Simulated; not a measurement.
**H₃O+ (singlet): from Hartree-Fock to the top rungs at distance O1–H4 = 1.095 Å, 6-31G**

Aim: climb from Hartree-Fock through coupled cluster and multireference methods for H₃O+ (singlet) at one geometry and basis, and see what each rung misses.

Computed with an electronic-structure code, Gaussian basis. Level: 6-31G, core rule «outside noble gas», up to 1 orbitals frozen.

Plan: UHF; CCSD(T) on RHF; BCCD(T) on RHF; CISD; CCSDT(Q) on RHF; CISDTQ; CCSDTQ on RHF; CASSCF and MRCISD+Q, 2 electrons in 2 orbitals; CASSCF and NEVPT2, 2 electrons in 2 orbitals; CASSCF and MRCISD+Q, 8 electrons in 7 orbitals; CASSCF and NEVPT2, 8 electrons in 7 orbitals; Full CI.

22 further runs of the same task are left out: 2 for a known fault of the program, 11 that didn't finish, 9 set aside as unsound or not needed.

## 1. What is computed

The geometry derives from a PBE0/def2-TZVP stationary point (not a proven minimum). One bond is set to the value named and the two fragments are kept rigid.

4 atoms, charge 1, spin multiplicity 1.

Atoms are counted from 1 here; the program's logs count them from 0.

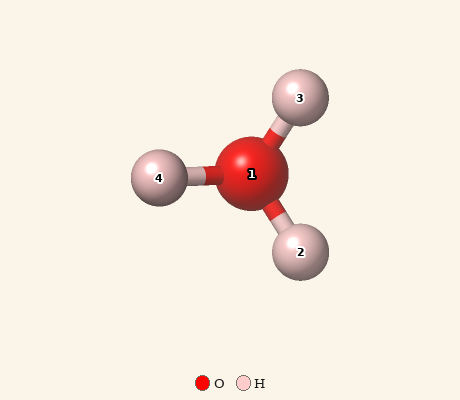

The structure; oxygen red, hydrogen pink; atoms are numbered from 1 in the order of the file.

In the tables R marks a restricted determinant and U an unrestricted one; 'valence' is the active space of 8 electrons in 7 orbitals; 'pair' is the active space of 2 electrons in 2 orbitals; energies count from the table's Hartree-Fock row.

## 2. UHF

in.yaml

```yaml
crystal:
  periodic: [false, false, false]
  atoms:
    - {symbol: O, position_ang: [0.003068, 0.005095, -0.043593]}
    - {symbol: H, position_ang: [0.943942, 0.019369, 0.223635]}
    - {symbol: H, position_ang: [-0.480634, 0.814621, 0.216330]}
    - {symbol: H, position_ang: [-0.512008, -0.914872, 0.252011]}
basis:
  gaussian: {orbitals: 6-31G}
total_charge: 1
magnetization: {spin_polarized: true, initial_magnetization: 0}
hamiltonian: {xc: hf}
output: {orbitals: {seedname: orbitals}}
```

On the command line:

```console
$ dft run in.yaml --threads 1 --pin off --events-out ev --progress --plain --max-ram 2393MiB
```

Log:

```text
Functional definition: HF
  name "HF"
  cite "Fock, Z. Phys. 61, 126 (1930) doi:10.1007/BF01340294"
  parent pbe
  exchange = exact_x
  correlation = 0
171 factors; integrals over basis functions are off by at most 2.6e-4 eV
mean field evaluation 1: about -2069.8763 eV, gradient 3.9e1 eV
mean field evaluation 2: about -2069.8752 eV, gradient 3.9e1 eV
mean field evaluation 4: about -2075.0605 eV, gradient 9.4e-1 eV
mean field evaluation 8: about -2075.0687 eV, gradient 1.9e-3 eV
mean field -2075.06871917 eV, -76.2573688973 hartree, gradient 3.3e-5 eV, S^2 0.000000; 0 other end points of the search recorded, 0 dependent functions left out
reference -2075.06871917 eV, -76.2573688973 hartree; 5, 5 occupied and 10, 10 virtual orbitals, 171 factors
Total energy: -2075.06871917 eV, -76.2573688973 hartree
```

It took 0.06 s on 1 thread of Arm Neoverse V1, shared host.

From the report: ⟨S²⟩ of the determinant 0.000 (pure singlet: 0.00).

The unrestricted search falls back on the restricted solution.

## 3. CCSD(T) on RHF

in.yaml, as its differences from that of step 2:

```diff
@@ -10,4 +10,3 @@
 total_charge: 1
-magnetization: {spin_polarized: true, initial_magnetization: 0}
-hamiltonian: {xc: hf}
-output: {orbitals: {seedname: orbitals}}
+magnetization: {spin_polarized: false}
+correlation: {method: ccsd_t, electrons: outside_noble_gas}
```

Same command.

Log:

```text
Functional definition: HF
  name "HF"
  cite "Fock, Z. Phys. 61, 126 (1930) doi:10.1007/BF01340294"
  parent pbe
  exchange = exact_x
  correlation = 0
171 factors; integrals over basis functions are off by at most 2.6e-4 eV
mean field evaluation 1: about -2069.8763 eV, gradient 5.5e1 eV
mean field evaluation 2: about -2069.8752 eV, gradient 5.5e1 eV
mean field evaluation 4: about -2075.0605 eV, gradient 1.3e0 eV
mean field evaluation 8: about -2075.0687 eV, gradient 2.7e-3 eV
mean field evaluation 16: about -2075.0721 eV, gradient 2.0e-1 eV
mean field -2075.06871917 eV, -76.2573688973 hartree, gradient 2.8e-6 eV, S^2 0.000000; 0 other end points of the search recorded, 0 dependent functions left out
1 core orbitals not correlated: weight in the atoms' cores, before any rotation towards them, 1.000 or more for the frozen orbitals, at most 0.000 for the correlated occupied ones
reference -2075.06871917 eV, -76.2573688973 hartree; 4, 4 occupied and 10, 10 virtual orbitals, 171 factors
second order -3.62729439 eV of doubles, -0.00000000 eV of singles
cycle   1  -3.70137963 eV  change   -7.4e-2 eV  update   3.8e-2
cycle   2  -3.81917445 eV  change   -1.2e-1 eV  update   1.3e-2
cycle   3  -3.84005293 eV  change   -2.1e-2 eV  update   3.7e-3
cycle   4  -3.84047399 eV  change   -4.2e-4 eV  update   7.6e-4
cycle   5  -3.84081933 eV  change   -3.5e-4 eV  update   2.3e-4
cycle   6  -3.84072933 eV  change    9.0e-5 eV  update   6.9e-5
cycle   7  -3.84071072 eV  change    1.9e-5 eV  update   1.9e-5
cycle   8  -3.84071290 eV  change   -2.2e-6 eV  update   3.2e-6
perturbative correction -0.03171491 eV, -0.0011655015 hartree
Total energy: -2078.94114698 eV, -76.3996779946 hartree
```

It took 0.12 s on 1 thread of Arm Neoverse V1, shared host.

From the report: correlation -3.8724 eV; T1 0.008; largest double amplitude 0.04.

## 4. BCCD(T) on RHF

in.yaml, as its differences from that of step 3:

```diff
@@ -11,2 +11,2 @@
 magnetization: {spin_polarized: false}
-correlation: {method: ccsd_t, electrons: outside_noble_gas}
+correlation: {method: bccd_t, electrons: outside_noble_gas}
```

Launched as before.

Log:

```text
Functional definition: HF
  name "HF"
  cite "Fock, Z. Phys. 61, 126 (1930) doi:10.1007/BF01340294"
  parent pbe
  exchange = exact_x
  correlation = 0
171 factors; integrals over basis functions are off by at most 2.6e-4 eV
mean field evaluation 1: about -2069.8763 eV, gradient 5.5e1 eV
mean field evaluation 2: about -2069.8752 eV, gradient 5.5e1 eV
mean field evaluation 4: about -2075.0605 eV, gradient 1.3e0 eV
mean field evaluation 8: about -2075.0687 eV, gradient 2.7e-3 eV
mean field evaluation 16: about -2075.0721 eV, gradient 2.0e-1 eV
mean field -2075.06871917 eV, -76.2573688973 hartree, gradient 2.8e-6 eV, S^2 0.000000; 0 other end points of the search recorded, 0 dependent functions left out
1 core orbitals not correlated: weight in the atoms' cores, before any rotation towards them, 1.000 or more for the frozen orbitals, at most 0.000 for the correlated occupied ones
reference -2075.06871917 eV, -76.2573688973 hartree; 4, 4 occupied and 10, 10 virtual orbitals, 171 factors
second order -3.62729439 eV of doubles, -0.00000000 eV of singles
cycle   1  -3.70501647 eV  change   -7.8e-2 eV  update   3.8e-2
cycle   2  -3.81064473 eV  change   -1.1e-1 eV  update   1.3e-2
cycle   3  -3.83533182 eV  change   -2.5e-2 eV  update   4.7e-3
cycle   4  -3.83627996 eV  change   -9.5e-4 eV  update   1.0e-3
cycle   5  -3.83672783 eV  change   -4.5e-4 eV  update   3.3e-4
cycle   6  -3.83671209 eV  change    1.6e-5 eV  update   1.0e-4
cycle   7  -3.83666358 eV  change    4.9e-5 eV  update   2.4e-5
cycle   8  -3.83666086 eV  change    2.7e-6 eV  update   6.8e-6
perturbative correction -0.03570903 eV, -0.0013122826 hartree
Total energy: -2078.94108906 eV, -76.3996758660 hartree
```

Wall time 0.15 s (1 thread of Arm Neoverse V1, shared host).

From the report: correlation -3.8724 eV; largest double amplitude 0.04.

## 5. CISD

in.yaml, as its differences from that of step 4:

```diff
@@ -10,3 +10,2 @@
 total_charge: 1
-magnetization: {spin_polarized: false}
-correlation: {method: bccd_t, electrons: outside_noble_gas}
+correlation: {active_space: {ras: {orbitals: [4, 0, 10], electrons: 8, max_holes: 2, max_particles: 2}, fixed_orbitals: true}}
```

Launched as before.

Log:

```text
Functional definition: HF
  name "HF"
  cite "Fock, Z. Phys. 61, 126 (1930) doi:10.1007/BF01340294"
  parent pbe
  exchange = exact_x
  correlation = 0
171 factors; integrals over basis functions are off by at most 2.6e-4 eV
mean field evaluation 1: about -2069.8763 eV, gradient 5.5e1 eV
mean field evaluation 2: about -2069.8752 eV, gradient 5.5e1 eV
mean field evaluation 4: about -2075.0605 eV, gradient 1.3e0 eV
mean field evaluation 8: about -2075.0687 eV, gradient 2.7e-3 eV
mean field -2075.06871917 eV, -76.2573688973 hartree, gradient 2.8e-6 eV, S^2 0.000000; 0 other end points of the search recorded, 0 dependent functions left out
reference -2075.06871917 eV, -76.2573688973 hartree; 5, 5 occupied and 10, 10 virtual orbitals, 171 factors
state -2078.75473859 eV, -76.3928276127 hartree
Total energy: -2078.75473859 eV, -76.3928276127 hartree
```

It took 0.18 s on 1 thread of Arm Neoverse V1, shared host.

From the report: 1,151 determinants.

## 6. CCSDT(Q) on RHF

in.yaml, as its differences from that of step 5:

```diff
@@ -10,2 +10,3 @@
 total_charge: 1
-correlation: {active_space: {ras: {orbitals: [4, 0, 10], electrons: 8, max_holes: 2, max_particles: 2}, fixed_orbitals: true}}
+magnetization: {spin_polarized: false}
+correlation: {method: ccsdt_q, electrons: outside_noble_gas}
```

Launched as before.

Log:

```text
Functional definition: HF
  name "HF"
  cite "Fock, Z. Phys. 61, 126 (1930) doi:10.1007/BF01340294"
  parent pbe
  exchange = exact_x
  correlation = 0
280 factors; integrals over basis functions are off by at most 2.4e-8 eV
mean field evaluation 1: about -2069.8763 eV, gradient 5.5e1 eV
mean field evaluation 2: about -2069.8751 eV, gradient 5.5e1 eV
mean field evaluation 4: about -2075.0605 eV, gradient 1.3e0 eV
mean field evaluation 8: about -2075.0687 eV, gradient 2.7e-3 eV
mean field evaluation 16: about -2075.0721 eV, gradient 2.0e-1 eV
mean field -2075.06871615 eV, -76.2573687863 hartree, gradient 2.8e-6 eV, S^2 0.000000; 0 other end points of the search recorded, 0 dependent functions left out
1 core orbitals not correlated: weight in the atoms' cores, before any rotation towards them, 1.000 or more for the frozen orbitals, at most 0.000 for the correlated occupied ones
reference -2075.06871615 eV, -76.2573687863 hartree; 4, 4 occupied and 10, 10 virtual orbitals, 280 factors
second order -3.62738789 eV of doubles, -0.00000000 eV of singles
cycle   1  -3.70144031 eV  change   -7.4e-2 eV  update   4.1e-2
cycle   2  -3.83811454 eV  change   -1.4e-1 eV  update   1.4e-2
cycle   3  -3.87680152 eV  change   -3.9e-2 eV  update   5.8e-3
cycle   4  -3.87514478 eV  change    1.7e-3 eV  update   1.0e-3
cycle   5  -3.87548778 eV  change   -3.4e-4 eV  update   3.9e-4
cycle   6  -3.87559969 eV  change   -1.1e-4 eV  update   1.3e-4
cycle   7  -3.87554265 eV  change    5.7e-5 eV  update   4.5e-5
cycle   8  -3.87554280 eV  change   -1.5e-7 eV  update   1.3e-5
cycle   9  -3.87554227 eV  change    5.3e-7 eV  update   2.7e-6
cycle  10  -3.87554036 eV  change    1.9e-6 eV  update   9.2e-7
cycle  11  -3.87554076 eV  change   -4.0e-7 eV  update   2.7e-7
perturbative correction -0.01251443 eV, -0.0004598968 hartree
Total energy: -2078.95677134 eV, -76.4002521793 hartree
```

It took 0.36 s on 1 thread of Arm Neoverse V1, shared host.

From the report: correlation -3.8881 eV; T1 0.008; largest double amplitude 0.04.

## 7. CISDTQ

in.yaml, as its differences from that of step 6:

```diff
@@ -10,3 +10,2 @@
 total_charge: 1
-magnetization: {spin_polarized: false}
-correlation: {method: ccsdt_q, electrons: outside_noble_gas}
+correlation: {active_space: {ras: {orbitals: [4, 0, 10], electrons: 8, max_holes: 4, max_particles: 4}, fixed_orbitals: true}}
```

The command is unchanged.

Log:

```text
Functional definition: HF
  name "HF"
  cite "Fock, Z. Phys. 61, 126 (1930) doi:10.1007/BF01340294"
  parent pbe
  exchange = exact_x
  correlation = 0
171 factors; integrals over basis functions are off by at most 2.6e-4 eV
mean field evaluation 1: about -2069.8763 eV, gradient 5.5e1 eV
mean field evaluation 2: about -2069.8752 eV, gradient 5.5e1 eV
mean field evaluation 4: about -2075.0605 eV, gradient 1.3e0 eV
mean field evaluation 8: about -2075.0687 eV, gradient 2.7e-3 eV
mean field -2075.06871917 eV, -76.2573688973 hartree, gradient 2.8e-6 eV, S^2 0.000000; 0 other end points of the search recorded, 0 dependent functions left out
reference -2075.06871917 eV, -76.2573688973 hartree; 5, 5 occupied and 10, 10 virtual orbitals, 171 factors
state -2078.95091203 eV, -76.4000368536 hartree
Total energy: -2078.95091203 eV, -76.4000368536 hartree
```

It took 0.45 s on 1 thread of Arm Neoverse V1, shared host.

From the report: 68,449 determinants.

## 8. CCSDTQ on RHF

in.yaml, as its differences from that of step 7:

```diff
@@ -10,2 +10,3 @@
 total_charge: 1
-correlation: {active_space: {ras: {orbitals: [4, 0, 10], electrons: 8, max_holes: 4, max_particles: 4}, fixed_orbitals: true}}
+magnetization: {spin_polarized: false}
+correlation: {method: ccsdtq, electrons: outside_noble_gas}
```

Same command.

Log:

```text
Functional definition: HF
  name "HF"
  cite "Fock, Z. Phys. 61, 126 (1930) doi:10.1007/BF01340294"
  parent pbe
  exchange = exact_x
  correlation = 0
280 factors; integrals over basis functions are off by at most 2.4e-8 eV
mean field evaluation 1: about -2069.8763 eV, gradient 5.5e1 eV
mean field evaluation 2: about -2069.8751 eV, gradient 5.5e1 eV
mean field evaluation 4: about -2075.0605 eV, gradient 1.3e0 eV
mean field evaluation 8: about -2075.0687 eV, gradient 2.7e-3 eV
mean field evaluation 16: about -2075.0721 eV, gradient 2.0e-1 eV
mean field -2075.06871615 eV, -76.2573687863 hartree, gradient 2.8e-6 eV, S^2 0.000000; 0 other end points of the search recorded, 0 dependent functions left out
1 core orbitals not correlated: weight in the atoms' cores, before any rotation towards them, 1.000 or more for the frozen orbitals, at most 0.000 for the correlated occupied ones
reference -2075.06871615 eV, -76.2573687863 hartree; 4, 4 occupied and 10, 10 virtual orbitals, 280 factors
second order -3.62738789 eV of doubles, -0.00000000 eV of singles
cycle   1  -3.70144021 eV  change   -7.4e-2 eV  update   4.1e-2
cycle   2  -3.85392504 eV  change   -1.5e-1 eV  update   1.5e-2
cycle   3  -3.88863382 eV  change   -3.5e-2 eV  update   6.2e-3
cycle   4  -3.88614255 eV  change    2.5e-3 eV  update   1.1e-3
cycle   5  -3.88730701 eV  change   -1.2e-3 eV  update   4.4e-4
cycle   6  -3.88744066 eV  change   -1.3e-4 eV  update   1.5e-4
cycle   7  -3.88727570 eV  change    1.6e-4 eV  update   5.9e-5
cycle   8  -3.88726814 eV  change    7.6e-6 eV  update   1.6e-5
cycle   9  -3.88727560 eV  change   -7.5e-6 eV  update   5.0e-6
cycle  10  -3.88727458 eV  change    1.0e-6 eV  update   1.5e-6
cycle  11  -3.88727471 eV  change   -1.3e-7 eV  update   4.6e-7
Total energy: -2078.95599086 eV, -76.4002234972 hartree
```

Run time: 1.5 s. Hardware: 1 thread of Arm Neoverse V1, shared host.

From the report: correlation -3.8873 eV; T1 0.008; largest double amplitude 0.04.

[end of part 1 of 2]
